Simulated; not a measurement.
# RbFe₂As₂: crystal structure

RbFe₂As₂ in the tetragonal space group I4/mmm; a = 3.663 Å and c = 14.169 Å. The picture shows the structure after relaxing cell and atoms with LDA.

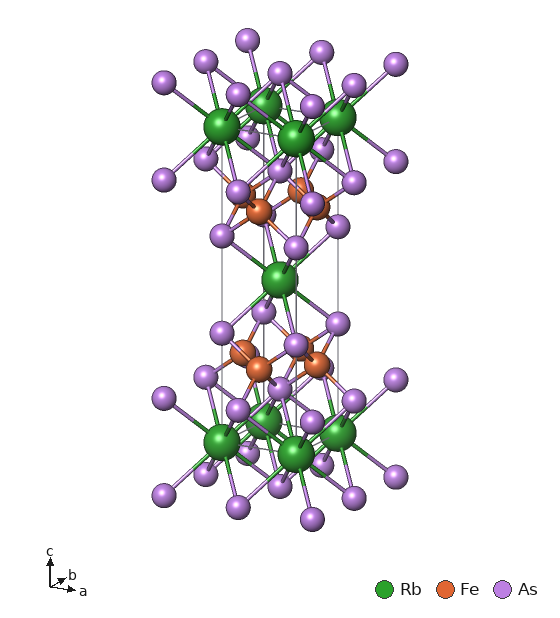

The frame is the conventional cell. Atoms beyond the cell are drawn where they complete the neighbours of those inside.

**How many As atoms surround each Rb, and how are they arranged?** Eight As, at the corners of a distorted cube, 3.39 Å away.

**By how many As atoms is Fe surrounded, and in which shape?** Four As, at the corners of a tetrahedron, 2.28 Å away.

**And seen from As: to which atoms is it bound?** To four Fe and four Rb.

Cost of the run (cell relaxation, LDA, spin-polarised, RbFe2As2, 5 atoms, k-mesh 12×12×12, cutoff 420 eV): 2.8 min of wall time on 8 threads of Arm Neoverse V1, shared host.
